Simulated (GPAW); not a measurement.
# A GW run on SiO2 (Quartz) in GPAW, with inputs changed

A base run on SiO2 (Quartz), then changed inputs.

Method: PBE and many-body steps on it, plane waves, in GPAW 26.7.0.

### Step 1. Set-up

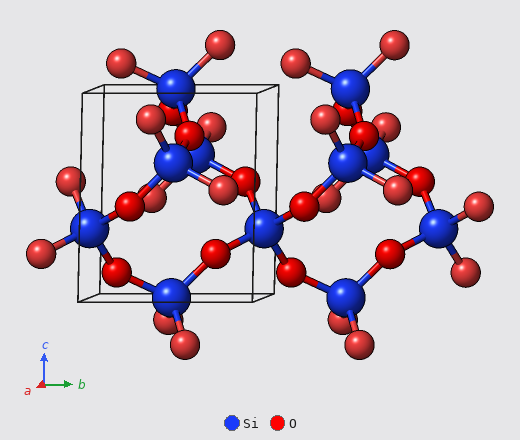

Start, viewed slightly off an axis; silicon blue, oxygen red. 1×2×1 cells are drawn. Some periodic images of atoms are drawn too.

As a file:

```cif
data_structure
_symmetry_space_group_name_H-M 'P 1'
_symmetry_Int_Tables_number 1
_cell_length_a 4.9158
_cell_length_b 4.9158
_cell_length_c 5.4091
_cell_angle_alpha 90.000
_cell_angle_beta 90.000
_cell_angle_gamma 120.000
_cell_volume 113.20
loop_
_atom_site_label
_atom_site_type_symbol
_atom_site_fract_x
_atom_site_fract_y
_atom_site_fract_z
_atom_site_occupancy
Si1 Si 0.53030 0.00000 0.33333 1
Si2 Si 0.00000 0.53030 0.66667 1
Si3 Si 0.46970 0.46970 0.00000 1
O4 O 0.14620 0.41420 0.88100 1
O5 O 0.58580 0.73200 0.21433 1
O6 O 0.26800 0.85380 0.54767 1
O7 O 0.41420 0.14620 0.11900 1
O8 O 0.73200 0.58580 0.78567 1
O9 O 0.85380 0.26800 0.45233 1
```

The cell and positions come from the Crystallography Open Database and are kept as given unless a step says otherwise.

### Step 2. Base

This step: GPAW 26.7.0; G0W0 on PBE, plane waves, PAW.

G0W0 replaces the xc potential by the self-energy, built once from these orbitals. Only a window of levels is corrected, while the sums run over the empty bands that the input names.

Input file run.py:

```python
import json
import numpy as np
from gpaw.mpi import world
from gpaw.response.g0w0 import G0W0

gw = G0W0('full.gpw',
    filename='gw',
    kpts=[0, 11],
    bands=(22, 26),
    ecut=50,
    nbands=90,
    integrate_gamma='WS',
    ppa=True)
gw.calculate()
res = {mode: {k: v for k, v in r.items() if k != 'sigma_eskwn'}
       for mode, r in gw.all_results.items()}

if world.rank == 0:
    with open('result.json', 'w') as f:
        json.dump(res, f, default=lambda x: x.tolist())
```

The run is started by

```bash
$ mpirun -n 4 gpaw python run.py
```

Numbers of over 12 decimals in the logs are rounded to 6 here.

The log of the run:

```text
Using integrator: PointIntegrator
FrequencyGridDescriptor(from 0.000+0.000j to 0.000+27.211j eV, 2 points)
Nonperiodic BCs:  [False False False]
Using integrator: PointIntegrator
FrequencyGridDescriptor(from 0.000+0.000j to 0.000+27.211j eV, 2 points)
Nonperiodic BCs:  [False False False]
  ___  _ _ _
 |   || | | |
 | | || | | |
 |__ ||_____|
 |___|

BZ k-points: Symmetries present (total): 2

  [... matrices ...]
36 k-points: 3 x 3 x 4 Monkhorst-Pack grid + [0.000000,0.000000,1/8]
14 k-points in the irreducible part of the Brillouin zone
       k-points in crystal coordinates                weights
   0:     0.00000000    0.00000000    0.00000000          1/36
   1:     0.00000000    0.00000000    0.25000000          2/36
   2:     0.00000000    0.00000000    0.50000000          1/36
   3:     0.33333333   -0.33333333   -0.25000000          2/36
   4:     0.33333333   -0.33333333    0.00000000          2/36
   5:     0.33333333   -0.33333333    0.25000000          2/36
   6:     0.33333333   -0.33333333    0.50000000          2/36
   7:     0.33333333    0.00000000   -0.25000000          4/36
   8:     0.33333333    0.00000000    0.00000000          4/36
   9:     0.33333333    0.00000000    0.25000000          4/36
          ...
  13:     0.33333333    0.33333333    0.50000000          2/36

Distributing spins, k-points and bands (1 x 2 x 4) over 4 processes
Number of blocks: 1

Quasi particle states:
k-points (IBZ indices): [0, 11]
Band range: (22, 26)
  [... matrices ...]
Computational parameters:
Plane wave cut-off: 50 eV
Number of bands: 90
Coulomb cutoff: None
Broadening: 0.1 eV

fxc modes: GW
Kernel: RPA
Using Godby-Needs plasmon-pole approximation:
  Fitting energy: i*E0, E0 = 1.000 Hartree
Summing all q:

Calculating screened Coulomb potential
No Coulomb truncation
FrequencyGridDescriptor(from 0.000+0.000j to 0.000+27.211j eV, 2 points)
Removing empty qpoint cache files...

Calculating chi0 body with:
    Ground state adapter containing:
    Number of spins: 1
    Number of kpoints: 36
    Number of irreducible kpoints: 14
    Number of completely occupied states: 24
    Number of partially occupied states: 24
    Occupied states memory: 9.1875 M / cpu

    Linear response parametrization:
    q_c: [0.0, 0.0, 0.0]
    Number of frequency points: 2
    Planewave cutoff: 50.0
    Number of bands: 90
    Number of planewaves: 85
    Broadening (eta): 1e-06
    comm.size: 4
    kncomm.size: 4
    blockcomm.size: 1

    Memory estimate of potentially large arrays:
        chi0_wGG: 0.220490 M / cpu
Integrating chi0 body.

Symmetries of q_c:
    Direct symmetries (Uq -> q): 2
    Indirect symmetries (TUq -> q): 2
In total 4 allowed symmetries.

  [... matrices ...]
14 groups of equivalent kpoints. 61.111111% reduction.

Integral kind: response function
Integrating chi0 head and wings.

Symmetries of q_c:
    Direct symmetries (Uq -> q): 2
    Indirect symmetries (TUq -> q): 2
In total 4 allowed symmetries.

  [... matrices ...]
14 groups of equivalent kpoints. 61.111111% reduction.

Integral kind: response function wings

Calculating chi0 body with:
    Ground state adapter containing:
    Number of spins: 1
    Number of kpoints: 36
    Number of irreducible kpoints: 14
    Number of completely occupied states: 24
    Number of partially occupied states: 24
    Occupied states memory: 9.1875 M / cpu

[... the further q-points ...]

Results:
f:      Occupation numbers
eps:     KS-eigenvalues [eV]
vxc:     KS vxc [eV]
exx:     Exact exchange [eV]
sigma:   Self-energies [eV]
dsigma:  Self-energy derivatives
Z:       Renormalization factors
qp:      QP-energies [eV]

k-point 0 (0): (0.000, 0.000, 0.000)                GW
band       f     eps     vxc     exx   sigma  dsigma       Z      qp
                                                                   GW
  22   1.000   1.072 -20.351 -26.268   4.180  -0.205   0.830  -0.370
  23   1.000   1.072 -20.351 -26.268   4.180  -0.205   0.830  -0.370
  24   0.000   7.421 -12.354  -7.782  -2.964  -0.137   0.879   8.835
  25   0.000  10.688 -11.940  -6.604  -3.079  -0.146   0.873  12.658

k-point 1 (11): (0.333, 0.333, 0.000)                GW
band       f     eps     vxc     exx   sigma  dsigma       Z      qp
                                                                   GW
  22   1.000   0.949 -20.586 -26.568   4.247  -0.207   0.829  -0.489
  23   1.000   1.390 -20.956 -26.823   4.229  -0.205   0.830   0.030
  24   0.000  10.352 -13.759  -8.453  -3.015  -0.151   0.869  12.342
  25   0.000  10.352 -13.759  -8.453  -3.016  -0.151   0.869  12.342
```

Run time: 57 s. Hardware: 4 MPI ranks of Intel Xeon Platinum 8375C at 2.90GHz (Ice Lake), shared host; peak memory 1.6 GiB; 3.8 min of CPU time.

This step gave:

```
G0W0 gap on the points computed              : 8.805 eV
least direct G0W0 gap on the computed points : 9.205 eV
Z at the valence top                         : 0.8302
Z at the conduction bottom                   : 0.8794
starting gap on the mesh                     : 6.031 eV
k of the valence top                         : 0.3333, 0.3333, 0
k of the conduction bottom                   : 0, 0, 0
```

The gap on the mesh goes from 6.03 eV to 8.80 eV, a correction of +2.77 eV.

### Step 3. Fewer bands

Changes to run.py since step 2:

```diff
@@ -10,3 +10,3 @@
     ecut=50,
-    nbands=90,
+    nbands=28,
     integrate_gamma='WS',
```

The run is started by

```bash
$ mpirun -n 4 gpaw python run.py
```

The log of the run:

```text
Using integrator: PointIntegrator
FrequencyGridDescriptor(from 0.000+0.000j to 0.000+27.211j eV, 2 points)
Nonperiodic BCs:  [False False False]
Using integrator: PointIntegrator
FrequencyGridDescriptor(from 0.000+0.000j to 0.000+27.211j eV, 2 points)
Nonperiodic BCs:  [False False False]
  ___  _ _ _
 |   || | | |
 | | || | | |
 |__ ||_____|
 |___|

BZ k-points: Symmetries present (total): 2

  [... matrices ...]
36 k-points: 3 x 3 x 4 Monkhorst-Pack grid + [0.000000,0.000000,1/8]
14 k-points in the irreducible part of the Brillouin zone
       k-points in crystal coordinates                weights
   0:     0.00000000    0.00000000    0.00000000          1/36
   1:     0.00000000    0.00000000    0.25000000          2/36
   2:     0.00000000    0.00000000    0.50000000          1/36
[...]
9:     0.33333333    0.00000000    0.25000000          4/36
          ...
  13:     0.33333333    0.33333333    0.50000000          2/36

Distributing spins, k-points and bands (1 x 2 x 4) over 4 processes
Number of blocks: 1

Quasi particle states:
k-points (IBZ indices): [0, 11]
Band range: (22, 26)
  [... matrices ...]
Computational parameters:
Plane wave cut-off: 50 eV
Number of bands: 28
Coulomb cutoff: None
Broadening: 0.1 eV

fxc modes: GW
Kernel: RPA
Using Godby-Needs plasmon-pole approximation:
  Fitting energy: i*E0, E0 = 1.000 Hartree
Summing all q:

Calculating screened Coulomb potential
No Coulomb truncation
FrequencyGridDescriptor(from 0.000+0.000j to 0.000+27.211j eV, 2 points)
Removing empty qpoint cache files...

Calculating chi0 body with:
    Ground state adapter containing:
    Number of spins: 1
    Number of kpoints: 36
    Number of irreducible kpoints: 14
    Number of completely occupied states: 24
[...]
q_c: [0.0, 0.0, 0.0]
    Number of frequency points: 2
    Planewave cutoff: 50.0
    Number of bands: 28
    Number of planewaves: 85
    Broadening (eta): 1e-06
    comm.size: 4
    kncomm.size: 4
    blockcomm.size: 1

    Memory estimate of potentially large arrays:
        chi0_wGG: 0.220490 M / cpu
Integrating chi0 body.

Symmetries of q_c:
    Direct symmetries (Uq -> q): 2
    Indirect symmetries (TUq -> q): 2
In total 4 allowed symmetries.

  [... matrices ...]
14 groups of equivalent kpoints. 61.111111% reduction.

Integral kind: response function
Integrating chi0 head and wings.

Symmetries of q_c:
    Direct symmetries (Uq -> q): 2
    Indirect symmetries (TUq -> q): 2
In total 4 allowed symmetries.

  [... matrices ...]
14 groups of equivalent kpoints. 61.111111% reduction.

Integral kind: response function wings

Calculating chi0 body with:
    Ground state adapter containing:
    Number of spins: 1
    Number of kpoints: 36
    Number of irreducible kpoints: 14
    Number of completely occupied states: 24
    Number of partially occupied states: 24
    Occupied states memory: 9.1875 M / cpu

[... the further q-points ...]

Results:
f:      Occupation numbers
eps:     KS-eigenvalues [eV]
vxc:     KS vxc [eV]
exx:     Exact exchange [eV]
sigma:   Self-energies [eV]
dsigma:  Self-energy derivatives
Z:       Renormalization factors
qp:      QP-energies [eV]

k-point 0 (0): (0.000, 0.000, 0.000)                GW
band       f     eps     vxc     exx   sigma  dsigma       Z      qp
                                                                   GW
  22   1.000   1.072 -20.351 -26.268   2.334  -0.155   0.866  -2.032
  23   1.000   1.072 -20.351 -26.268   2.333  -0.155   0.866  -2.032
  24   0.000   7.421 -12.354  -7.782  -1.004  -0.085   0.921  10.708
[...]
k-point 1 (11): (0.333, 0.333, 0.000)                GW
band       f     eps     vxc     exx   sigma  dsigma       Z      qp
                                                                   GW
[...]
24   0.000  10.352 -13.759  -8.453  -0.797  -0.081   0.925  14.523
  25   0.000  10.352 -13.759  -8.453  -0.798  -0.081   0.925  14.522
```

The job ended after 15 s (4 MPI ranks; peak memory 1.6 GiB).

Numbers from this step:

```
G0W0 gap on the points computed              : 12.38 eV
least direct G0W0 gap on the computed points : 12.74 eV
Z at the valence top                         : 0.8679
Z at the conduction bottom                   : 0.9214
starting gap on the mesh                     : 6.031 eV
k of the valence top                         : 0.3333, 0.3333, 0
k of the conduction bottom                   : 0, 0, 0
```

### Step 4. Low response cutoff

Changes to run.py since step 3:

```diff
@@ -9,4 +9,4 @@
     bands=(22, 26),
-    ecut=50,
-    nbands=28,
+    ecut=30,
+    nbands=90,
     integrate_gamma='WS',
```

The run is started by

```bash
$ mpirun -n 4 gpaw python run.py
```

The log of the run:

```text
Using integrator: PointIntegrator
FrequencyGridDescriptor(from 0.000+0.000j to 0.000+27.211j eV, 2 points)
Nonperiodic BCs:  [False False False]
Using integrator: PointIntegrator
FrequencyGridDescriptor(from 0.000+0.000j to 0.000+27.211j eV, 2 points)
Nonperiodic BCs:  [False False False]
  ___  _ _ _
 |   || | | |
 | | || | | |
 |__ ||_____|
 |___|

BZ k-points: Symmetries present (total): 2

  [... matrices ...]
36 k-points: 3 x 3 x 4 Monkhorst-Pack grid + [0.000000,0.000000,1/8]
14 k-points in the irreducible part of the Brillouin zone
       k-points in crystal coordinates                weights
   0:     0.00000000    0.00000000    0.00000000          1/36
   1:     0.00000000    0.00000000    0.25000000          2/36
   2:     0.00000000    0.00000000    0.50000000          1/36
[...]
9:     0.33333333    0.00000000    0.25000000          4/36
          ...
  13:     0.33333333    0.33333333    0.50000000          2/36

Distributing spins, k-points and bands (1 x 2 x 4) over 4 processes
Number of blocks: 1

Quasi particle states:
k-points (IBZ indices): [0, 11]
Band range: (22, 26)
  [... matrices ...]
Computational parameters:
Plane wave cut-off: 30 eV
Number of bands: 90
Coulomb cutoff: None
Broadening: 0.1 eV

fxc modes: GW
Kernel: RPA
Using Godby-Needs plasmon-pole approximation:
  Fitting energy: i*E0, E0 = 1.000 Hartree
Summing all q:

Calculating screened Coulomb potential
No Coulomb truncation
FrequencyGridDescriptor(from 0.000+0.000j to 0.000+27.211j eV, 2 points)
Removing empty qpoint cache files...

Calculating chi0 body with:
    Ground state adapter containing:
    Number of spins: 1
    Number of kpoints: 36
    Number of irreducible kpoints: 14
    Number of completely occupied states: 24
[...]
q_c: [0.0, 0.0, 0.0]
    Number of frequency points: 2
    Planewave cutoff: 30.0
    Number of bands: 90
    Number of planewaves: 41
    Broadening (eta): 1e-06
    comm.size: 4
    kncomm.size: 4
    blockcomm.size: 1

    Memory estimate of potentially large arrays:
        chi0_wGG: 0.051300 M / cpu
Integrating chi0 body.

Symmetries of q_c:
    Direct symmetries (Uq -> q): 2
    Indirect symmetries (TUq -> q): 2
In total 4 allowed symmetries.

  [... matrices ...]
14 groups of equivalent kpoints. 61.111111% reduction.

Integral kind: response function
Integrating chi0 head and wings.

Symmetries of q_c:
    Direct symmetries (Uq -> q): 2
    Indirect symmetries (TUq -> q): 2
In total 4 allowed symmetries.

  [... matrices ...]
14 groups of equivalent kpoints. 61.111111% reduction.

Integral kind: response function wings

Calculating chi0 body with:
    Ground state adapter containing:
    Number of spins: 1
    Number of kpoints: 36
    Number of irreducible kpoints: 14
    Number of completely occupied states: 24
    Number of partially occupied states: 24
    Occupied states memory: 9.1875 M / cpu

[... the further q-points ...]

Results:
f:      Occupation numbers
eps:     KS-eigenvalues [eV]
vxc:     KS vxc [eV]
exx:     Exact exchange [eV]
sigma:   Self-energies [eV]
dsigma:  Self-energy derivatives
Z:       Renormalization factors
qp:      QP-energies [eV]

k-point 0 (0): (0.000, 0.000, 0.000)                GW
band       f     eps     vxc     exx   sigma  dsigma       Z      qp
                                                                   GW
  22   1.000   1.072 -20.351 -26.268   3.756  -0.186   0.843  -0.750
  23   1.000   1.072 -20.351 -26.268   3.756  -0.186   0.843  -0.750
  24   0.000   7.421 -12.354  -7.782  -3.119  -0.136   0.880   8.700
[...]
k-point 1 (11): (0.333, 0.333, 0.000)                GW
band       f     eps     vxc     exx   sigma  dsigma       Z      qp
                                                                   GW
[...]
24   0.000  10.352 -13.759  -8.453  -3.184  -0.148   0.871  12.201
  25   0.000  10.352 -13.759  -8.453  -3.184  -0.148   0.871  12.201
```

Wall time 55 s (4 MPI ranks); peak memory 1.6 GiB; 3.7 min of CPU time.

Numbers from this step:

```
G0W0 gap on the points computed              : 9.076 eV
least direct G0W0 gap on the computed points : 9.449 eV
Z at the valence top                         : 0.8440
Z at the conduction bottom                   : 0.8800
starting gap on the mesh                     : 6.031 eV
k of the valence top                         : 0.3333, 0.3333, 0
k of the conduction bottom                   : 0, 0, 0
```

### Step 5. Fit frequency of the plasmon pole

Changes to run.py since step 4:

```diff
@@ -9,6 +9,7 @@
     bands=(22, 26),
-    ecut=30,
+    ecut=50,
     nbands=90,
     integrate_gamma='WS',
-    ppa=True)
+    ppa=True,
+    E0=10.0)
 gw.calculate()
```

The run is started by

```bash
$ mpirun -n 4 gpaw python run.py
```

The log of the run:

```text
Using integrator: PointIntegrator
FrequencyGridDescriptor(from 0.000+0.000j to 0.000+10.000j eV, 2 points)
Nonperiodic BCs:  [False False False]
Using integrator: PointIntegrator
FrequencyGridDescriptor(from 0.000+0.000j to 0.000+10.000j eV, 2 points)
Nonperiodic BCs:  [False False False]
  ___  _ _ _
 |   || | | |
 | | || | | |
 |__ ||_____|
 |___|

BZ k-points: Symmetries present (total): 2

  [... matrices ...]
36 k-points: 3 x 3 x 4 Monkhorst-Pack grid + [0.000000,0.000000,1/8]
14 k-points in the irreducible part of the Brillouin zone
[...]
GW
  22   1.000   1.072 -20.351 -26.268   4.188  -0.224   0.817  -0.341
  23   1.000   1.072 -20.351 -26.268   4.188  -0.224   0.817  -0.341
  24   0.000   7.421 -12.354  -7.782  -2.934  -0.148   0.871   8.848
[...]
k-point 1 (11): (0.333, 0.333, 0.000)                GW
band       f     eps     vxc     exx   sigma  dsigma       Z      qp
                                                                   GW
[...]
24   0.000  10.352 -13.759  -8.453  -3.001  -0.165   0.859  12.331
  25   0.000  10.352 -13.759  -8.453  -3.001  -0.165   0.859  12.331
```

Run time: 58 s. Hardware: 4 MPI ranks; peak memory 1.6 GiB.

Numbers from this step:

| Quantity | Value |
| --- | --- |
| G0W0 gap on the points computed | 8.796 eV |
| least direct G0W0 gap on the computed points | 9.189 eV |
| starting gap on the mesh | 6.031 eV |
| k of the valence top | 0.3333, 0.3333, 0 |
| k of the conduction bottom | 0, 0, 0 |

Against G0W0 in GPAW (3×3×4 mesh, 90 bands, screening to 50 eV, Godby-Needs plasmon pole), the gap moves by −0.009 eV.

### Step 6. Treatment of q = 0

Changes to run.py since step 5:

```diff
@@ -11,5 +11,4 @@
     nbands=90,
-    integrate_gamma='WS',
-    ppa=True,
-    E0=10.0)
+    integrate_gamma='reciprocal',
+    ppa=True)
 gw.calculate()
```

The run is started by

```bash
$ mpirun -n 4 gpaw python run.py
```

The log of the run:

```text
Using integrator: PointIntegrator
FrequencyGridDescriptor(from 0.000+0.000j to 0.000+27.211j eV, 2 points)
Nonperiodic BCs:  [False False False]
Using integrator: PointIntegrator
FrequencyGridDescriptor(from 0.000+0.000j to 0.000+27.211j eV, 2 points)
Nonperiodic BCs:  [False False False]
  ___  _ _ _
 |   || | | |
 | | || | | |
 |__ ||_____|
 |___|

BZ k-points: Symmetries present (total): 2

  [... matrices ...]
36 k-points: 3 x 3 x 4 Monkhorst-Pack grid + [0.000000,0.000000,1/8]
14 k-points in the irreducible part of the Brillouin zone
[...]
GW
  22   1.000   1.072 -20.351 -26.268   4.127  -0.203   0.831  -0.416
  23   1.000   1.072 -20.351 -26.268   4.126  -0.203   0.831  -0.417
  24   0.000   7.421 -12.354  -7.782  -2.915  -0.135   0.881   8.881
[...]
k-point 1 (11): (0.333, 0.333, 0.000)                GW
band       f     eps     vxc     exx   sigma  dsigma       Z      qp
                                                                   GW
[...]
24   0.000  10.352 -13.759  -8.453  -2.961  -0.149   0.870  12.393
  25   0.000  10.352 -13.759  -8.453  -2.963  -0.149   0.870  12.391
```

Elapsed: 57 s, on 4 MPI ranks; peak memory 1.6 GiB.

This step gave:

* G0W0 gap on the points computed: 8.897 eV
* least direct G0W0 gap on the computed points: 9.297 eV
* starting gap on the mesh: 6.031 eV
* k of the valence top: 0.3333, 0.3333, 0
* k of the conduction bottom: 0, 0, 0

Against G0W0 in GPAW (3×3×4 mesh, 90 bands, screening to 50 eV, Godby-Needs plasmon pole), the gap moves by +0.092 eV.

### Step 7. Bands and relbands together

Changes to run.py since step 6:

```diff
@@ -11,4 +11,5 @@
     nbands=90,
-    integrate_gamma='reciprocal',
-    ppa=True)
+    integrate_gamma='WS',
+    ppa=True,
+    relbands=(-1, 1))
 gw.calculate()
```

The run is started by

```bash
$ mpirun -n 4 gpaw python run.py
```

The log of the run:

```text
Using integrator: PointIntegrator
FrequencyGridDescriptor(from 0.000+0.000j to 0.000+27.211j eV, 2 points)
Nonperiodic BCs:  [False False False]
Using integrator: PointIntegrator
FrequencyGridDescriptor(from 0.000+0.000j to 0.000+27.211j eV, 2 points)
Nonperiodic BCs:  [False False False]

--- the script ended with ---
ValueError: Use bands or relbands!
```

Elapsed: 13 s, on 4 MPI ranks; peak memory 0.63 GiB.

The run stopped with an error after 13 s.

The program's words: ValueError: Use bands or relbands!

The fault put into this input: bands and relbands together.

(Continued in part 2 of 2.)

[Paths, hosts, dates, memory and timing lines, banners, echoed tables and standing remarks are left out of the program output.]

[Logs are printed without paths, hosts, clocks, repeated set-up lines and the standing remarks that a program may print on its own settings, such as how far it seeks lower states.]

[Runs of the session that timed out or met a known fault of the program may be left out.]

[Hosts, paths, dates, database ids (printed as entryN), source tags and the programs' standing remarks are cut or masked in the printed files.]
